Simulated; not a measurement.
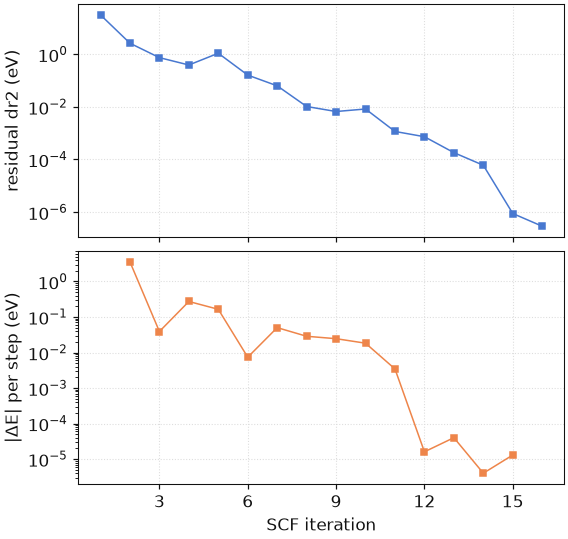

The plot shows the SCF iterations of a calculation: density residual dr2, step-to-step change of the Harris–Foulkes energy. Energy differences below 3 × 10⁻⁶ eV aren't drawn.

- system: NaNiO$_{2}$ (C2/m, 4 atoms in the cell)
- method: DFT PBE+U, scalar-relativistic, plane waves, PAW; cutoff 420 eV, 12×12×6 k-mesh, Gaussian smearing of 0.05 eV, non-collinear spins, U = 4.2 eV on Ni d

Q: Was self-consistency reached?

A: It did not finish: the time limit cut it off after 16 iterations. The residual is still falling at the last step (down to 2.9 × 10⁻⁷). The program keeps the magnetisation out of the quasi-Newton mixer until iteration 7 and then restarts the mixer with it.

Q: Read the residual at the first and at the last step drawn.

A: It starts near 30 and ends near 3 × 10⁻⁷ eV.

Run time: the PBE+U single point behind this (4 atoms in its input) was stopped at its time limit after 4 min of wall time on 4 threads of Arm Neoverse V2, with a peak memory of 3.7 GiB. The host was shared, so the time is rough. The program was a development build.
